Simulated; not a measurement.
# Single-point calculation, with input and output: HfAl16In7N24 (part 1 of 2)

System: HfAl16In7N24 (defect cell, 48 atoms in the cell).
Method: DFT PBE, scalar-relativistic, plane waves, PAW, spin-polarised.

The structure derives from a Materials Project entry.

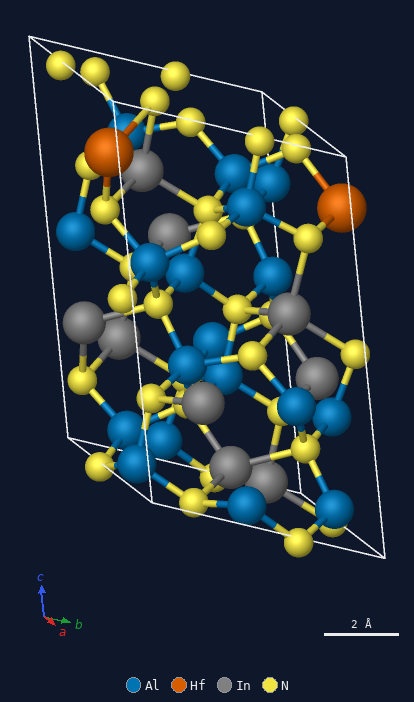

*The structure (ball-and-stick view of the cell of the calculation, seen slightly off an axis). An atom can appear more than once, as a periodic image.*

### Input
```yaml
crystal:
  lattice:
    - [4.880019, 2.805515, 5.199462]
    - [4.880019, -2.805515, -5.199462]
    - [-4.880019, 8.416545, -5.199462]
  atoms:
    - { symbol: Al, position: [0.7519454488, 0.1777087913, 0.5830919295] }
    - { symbol: Al, position: [0.4970014217, 0.6737360392, 0.8318956671] }
    - { symbol: Al, position: [0.2540981263, 0.1749028526, 0.0840019072] }
    - { symbol: Al, position: [0.0018530502, 0.6752177355, 0.3333041074] }
    - { symbol: Al, position: [0.1580314912, 0.3347615945, 0.831904472] }
    - { symbol: Al, position: [0.40524014, 0.8310317637, 0.5830824491] }
    - { symbol: Al, position: [0.6579496322, 0.3313135581, 0.3333064628] }
    - { symbol: Al, position: [0.9089583925, 0.8297412964, 0.084015516] }
    - { symbol: Al, position: [0.8683708214, 0.5862389829, 0.7970804008] }
    - { symbol: Al, position: [0.1182218385, 0.0811137391, 0.5438573878] }
    - { symbol: Al, position: [0.3707095189, 0.5824022678, 0.2954601621] }
    - { symbol: Al, position: [0.6193755711, 0.0795819016, 0.0462290892] }
    - { symbol: Al, position: [0.2107058929, 0.9285764751, 0.7970919966] }
    - { symbol: Al, position: [0.4626120277, 0.4254988957, 0.543856303] }
    - { symbol: Al, position: [0.7129182943, 0.9246145579, 0.2954609103] }
    - { symbol: Al, position: [0.9665126827, 0.4267103032, 0.0462178332] }
    - { symbol: Hf, position: [0.8291347844, 0.018570214, 0.8478434436] }
    - { symbol: In, position: [0.0851659178, 0.5039409122, 0.589239506] }
    - { symbol: In, position: [0.335062056, 0.0061409897, 0.3413226717] }
    - { symbol: In, position: [0.5895264324, 0.5015063779, 0.0911968248] }
    - { symbol: In, position: [0.5274658492, 0.2595778813, 0.7871864163] }
    - { symbol: In, position: [0.0326143125, 0.2558439934, 0.2885770258] }
    - { symbol: In, position: [0.7826147385, 0.757581062, 0.5403211681] }
    - { symbol: In, position: [0.284326055, 0.7559225751, 0.0403989618] }
    - { symbol: "N", position: [0.3504375259, 0.0073565091, 0.985109844] }
    - { symbol: "N", position: [0.8479025002, 0.0089470064, 0.4851521588] }
    - { symbol: "N", position: [0.597237491, 0.5092380856, 0.7336775982] }
    - { symbol: "N", position: [0.0994904551, 0.5072430238, 0.2342846014] }
    - { symbol: "N", position: [0.9776018706, 0.634521634, 0.9851009554] }
    - { symbol: "N", position: [0.224290261, 0.1362963035, 0.733677572] }
    - { symbol: "N", position: [0.4760680037, 0.6371198183, 0.4851609304] }
    - { symbol: "N", position: [0.7269339161, 0.1346721814, 0.2342913857] }
    - { symbol: "N", position: [0.9532108478, 0.3910129809, 0.7128591291] }
    - { symbol: "N", position: [0.7067444632, 0.8857740077, 0.9575447333] }
    - { symbol: "N", position: [0.4543952616, 0.3855639441, 0.2114138404] }
    - { symbol: "N", position: [0.2045007571, 0.8865082422, 0.4617637282] }
    - { symbol: "N", position: [0.0716050205, 0.2506463326, 0.9575260574] }
    - { symbol: "N", position: [0.3217049741, 0.7595245018, 0.7128468519] }
    - { symbol: "N", position: [0.5751363629, 0.2571303819, 0.4617766832] }
    - { symbol: "N", position: [0.8256853347, 0.7568548255, 0.2114154327] }
    - { symbol: "N", position: [0.7091308399, 0.283237488, 0.992508942] }
    - { symbol: "N", position: [0.2038953026, 0.2944122376, 0.4984495494] }
    - { symbol: "N", position: [0.9448113218, 0.8178315617, 0.7627908332] }
    - { symbol: "N", position: [0.453450536, 0.7960753942, 0.249655012] }
    - { symbol: "N", position: [0.6324628469, 0.0441048473, 0.6766989732] }
    - { symbol: "N", position: [0.3772920441, 0.5450762761, 0.9225050206] }
    - { symbol: "N", position: [0.1238935672, 0.0451674389, 0.169222362] }
    - { symbol: "N", position: [0.8745966975, 0.5468186803, 0.4215464224] }
magnetization:
  spin_polarized: true
basis:
  ecutwfc: 420
  fft_grid_basis: typed
kpoints:
  mp_grid: { grid: [2, 2, 2] }
hamiltonian:
  xc: pbe
  pseudopotentials: { kind: paw }
scf:
  occupations: { method: gaussian, width: 0.05 }
  n_extra_bands: 18
output:
  forces: true
  stress: false
  eigenvalues: true
  bader: false
  write_density: false
  volumetric_format: npy
  populations: true
  band_densities:
    - { e_range: [-0.25, 0.25] }
    - { e_range: [-1.2, 0.0] }
    - { e_range: [0.0, 1.2] }
  dos:
    e_range: [-30, 8]
    de: 0.02
    method: { smearing: { sigma: 0.03, scheme: gaussian } }
    projected: { site_lists: { Al: [Al], Hf: [Hf], In: [In], "N": ["N"] } }
checkpoint:
  read: start.run
  write: ck
  compress: false
  write_wavefunctions: false
  write_every: 100000
```

Run on 4 threads of Intel Xeon (Granite Rapids), 16 GiB of memory available, shared host.

Launch command:
```bash
dft run input.yaml --threads 4 --pin off --max-ram 10240MiB --backend cpu --events-out ev --progress --plain --runs-dir out
```

### Log
```
Warning: checkpoint.read: spin seed differs: saved 0f33557e4df1…, current 083a080d8c0e…; the loaded state replaces the seed-built initial guess (but the starting_ns of a DFT+U solve that opens without the state's occupation matrices), so the run may converge into the producing seed's basin, or, where the symmetry group that follows from this deck's starting moments and starting_ns does not hold the saved magnetisation, lose that magnetisation at its first build. Where atoms have moved since the state was saved, this difference can also decide whether moments are moved with them. A self-consistent run of this deck without the state starts from its starting moments and, under a DFT+U term, its starting_ns
scf.n_extra_bands = 18 over 143 filled bands (N_el = 285.0): the run solves 161 bands
Engine: dft, x86_64-unknown-linux-gnu
Pseudopotentials: kind: paw
Pseudopotential: Al, paw, valence charge 3, recommended cutoff 420 eV (normal), Al.paw
Pseudopotential: Hf, paw, valence charge 26, recommended cutoff 420 eV (normal), Hf.paw
Pseudopotential: In, paw, valence charge 13, recommended cutoff 420 eV (normal), In.paw
Pseudopotential: N, paw, valence charge 5, recommended cutoff 420 eV (normal), N.paw
Functional definition: PBE
  parameter kappa = 0.804
  parameter beta = 0.06672455060314922
  exchange = pbe_x(kappa = kappa, mu = beta*pi^2/3)
  correlation = pbe_c(beta = beta)
Crystal: 48 atoms, lattice volume = 569.485 Å³
Basis set: ecut = 420 eV, 11113 PW (Γ), exchange–correlation on 108×108×150 points (8 copies of the dense FFT grid, shifted against one another)
Bands: 161, of which v1, the nominal top of the filled ones, is band 143 counted from 1 (142 counted from 0)
Symmetry: 1 space group operations
Space group: P1 (ITA 1), of the structure as read, at distance tolerance 8.3e-5 Å
k-points: 8
Non-local potential: Al, projectors of the file, l = 0: 2, l = 1: 2, l = 2: 1
Non-local potential: Hf, projectors of the file, l = 0: 3, l = 1: 2, l = 2: 2, l = 3: 3
Non-local potential: In, projectors of the file, l = 0: 2, l = 1: 2, l = 2: 2, l = 3: 2
Non-local potential: N, projectors of the file, l = 0: 2, l = 1: 2, l = 2: 1
PAW form: soft (Blöchl's): semilocal exchange-correlation on the pseudo side does not see the compensation charge
PAW one-centre angular grid: Al, 110 points (default); XC on 64 Gauss nodes
PAW one-centre angular grid: Hf, 590 points (default); XC on 64 Gauss nodes
PAW one-centre angular grid: In, 590 points (default); XC on 64 Gauss nodes
PAW one-centre angular grid: N, 110 points (default); XC on 64 Gauss nodes
Initial density: read from a saved state, or passed on in memory by an earlier SCF of this step, an earlier step, the calling program or the single point that the run made first
Stability of the state it starts from, as read at its close in the collinear treatment: not read negative (Ritz values of 1 − χ₀K, real part plus size of imaginary part, from 0.36 to 0.60, by its mixing steps under no symmetry); its run was given moments
Initial wavefunctions: pseudopotential atomic-orbital guess
Functional: x = pbe(κ = 0.804, μ = 0.2195149727645171), c = pbe(β = 0.06672455060314922)
iter 1 solved again at ethr=6.51e-8 eV; its pass at ethr=3.10e-3 eV (dr2=1.86e-4 eV) is discarded
SCF iter   1: F=—  HF=-72765.739227 eV  |F-HF|=—  |Δ(HF+E_count)|=         —  Δρ=4.56e-7 (↑3.13e-7 ↓4.56e-7)  dr2=2.90e-9  dr2_m=1.78e-10  M=0.000 μB ∫|m|=0.000 μB  β_m=0.30  ethr=6.51e-8  ⟨swp⟩=3.9  Hψ=18238  notcnv=0
eigensolver tolerance schedule: the retry pair's looser diagonalisation over-reported the residual by 63945.48 of it (diagonalisation noise at an unbounded share of the residual, at the tolerance the schedule requests for it); recorded, not acted on — ethr = c·dr2/N_el stays at c = 1.0e-1
preconditioner: auto → Resta (q_TF=auto, 2.431 Å⁻¹)  ε∞=5.4  [insulator: Δε(μ)=0.389 eV  Ē_g=12.289 eV  σ=0.050 eV  W_gap=0.67  n_scr=134 (ndim 8)  ℏωp=25.9 eV  f_vac=0.000  D(μ)=9.03/eV (n_scr^D=38)  ε∞_Penn≈5.4]
spin=Collinear: Resta preconditioning applied to the charge; magnetization (m = ρ↑ − ρ↓) channel mixes plain (no charge-response kernel on spin).
SCF iter   2: F=—  HF=-72765.739691 eV  |F-HF|=—  |Δ(HF+E_count)|=   4.64e-4  Δρ=2.10e-7 (↑1.98e-7 ↓2.10e-7)  dr2=4.24e-10  dr2_m=1.45e-10  M=0.000 μB ∫|m|=0.000 μB  β_m=0.34  ethr=1.02e-12  ⟨swp⟩=7.9  Hψ=11472  notcnv=0
SCF iter   3: F=-72765.739691 eV  HF=-72765.739691 eV  |F-HF|=1.60e-10  |Δ(HF+E_count)|=  1.46e-10  Δρ=1.64e-7 (↑1.61e-7 ↓1.64e-7)  dr2=1.50e-10  dr2_m=1.12e-10  M=0.000 μB ∫|m|=0.000 μB  ethr=1.00e-12  ⟨swp⟩=1.6  Hψ=5284  notcnv=0
SCF 1 converged in 3 iterations: F = -72765.739691 eV  dr2 = 1.50e-10
  greatest PAW one-centre occupation: 0.999 electrons in one spin orbital (limit 2), on the Hf atom at site 16 (counted from 0), in its partial waves of l = 0
NSCF: frozen V_eff on 8 k-points
SCF converged after 3 iterations
Magnetization: 0.0001 μB (142.5001 up, 142.4999 down)
Absolute magnetization: 0.0001 μB (∫|ρ↑−ρ↓|, with the PAW one-centre terms)
Spin contamination: 0.0000 ħ² per cell (⟨S²⟩ above its minimum at these occupations)
Per-site moments (μB) at R_I (Å): [(3.6678853001248285e-8, 0.7753487220612343), (4.442113436456182e-8, 0.775810940851912), (3.527651616633427e-8, 0.7735103825594946), (-2.706877227482448e-8, 0.7789731077307449), (4.435367239633513e-8, 0.775787129623723), (3.68227130151149e-8, 0.7753314345155207), (-2.7046042747512247e-8, 0.778982518841032), (3.532233213810149e-8, 0.7735008363860559), (-1.2712795291546036e-8, 0.7753872077557439), (3.263574676789024e-9, 0.7767778567230217), (5.1120602270886534e-8, 0.7773975615441292), (3.6170008511953484e-9, 0.7719017001580052), (-1.2690868486259925e-8, 0.7753753640474247), (3.2560862744964233e-9, 0.7767723839113961), (5.099040318866475e-8, 0.7773622368845583), (3.7629449404957115e-9, 0.7718734647115059), (3.8223401997718965e-6, 0.8583529864645455), (9.887624066727781e-7, 0.8946191715452397), (5.907773726673662e-8, 0.8946759411408475), (1.4410506660465403e-6, 0.896759018107002), (3.905148187992515e-7, 0.8900957566920746), (4.4493820117640964e-7, 0.895588714179844), (2.0812200872412564e-6, 0.8970004102782996), (2.769201864497451e-7, 0.8925238144227743), (6.289251466006612e-7, 0.7719017001580052), (2.5204746448373075e-6, 0.7767778567230217), (1.1500381362655993e-6, 0.7777998840916562), (2.4255011231573375e-6, 0.7723333799084908), (6.281463552239487e-7, 0.7718734647115059), (1.1495669838704972e-6, 0.7777993247636626), (2.5187002817927976e-6, 0.7767723839113961), (2.4214456147449196e-6, 0.7723174343361245), (1.7425763506122947e-6, 0.7798541833253513), (2.2470327155784973e-8, 0.786539079894571), (3.157062862634892e-6, 0.7735103825594946), (7.664392695151227e-7, 0.7753314345155207), (2.1761913878723284e-8, 0.7865155965997627), (1.742129957705363e-6, 0.7798893951647077), (7.65062928481994e-7, 0.7753487220612343), (3.1541270684001197e-6, 0.7735008363860559), (2.7677227970289145e-6, 0.7786385375990632), (2.5210474635538266e-6, 0.777760480782911), (7.18186392429078e-7, 0.79449074050272), (6.729224788588237e-7, 0.7773622368845583), (2.9351788474387984e-7, 0.7953740822830074), (2.1710266894547997e-6, 0.775787129623723), (1.0518260129818712e-6, 0.776984032808671), (4.338930693653235e-6, 0.7802585805774808)]
Free energy (F): -72765.739691 eV
Harris-Foulkes:  -72765.739691 eV  (|F-HF|=1.60e-10)
Internal energy: -72765.728404 eV  (E = F + TS)
E sigma→0 (E₀):  -72765.734047 eV
Entropy (-TS):   -0.011287 eV (-0.235 meV/atom)
Fermi energy:    12.149001 eV
--- Per-component energies (eV) ---
  E_band       = 121.293624
  E_kinetic    = 5723.748016
  E_local      = -21374.305247  (includes V_loc(G=0)·N_el)
  E_nonlocal   = 2596.142007
  E_hartree    = 8864.516663
  E_xc         = -3914.065096
  E_vxc        = -3297.207557  (∫ρ·V_xc dr)
  E_paw        = -46572.055129  (= ΣΔE_a)
  E_vpaw       = -1256.118324  (= ΣTr[D̂ρ^β])
  E_aug_tail   = 0.002447  (compensation charges beyond the density's cutoff)
  E_ewald      = -18089.712065
  E_smearing   = -0.011287  (= −TS)
  E_closure    = 0.000000  (closes the sum)
  Σ components = -72765.739691   (vs F -72765.739691, Δ=0.00e0)
```

Run time: the run behind this (48 atoms in its input, 3 SCF iterations) needed 96 s on 4 threads of Intel Xeon 6975P-C (Granite Rapids). The machine was shared, so the time is rough. The program was a development build.
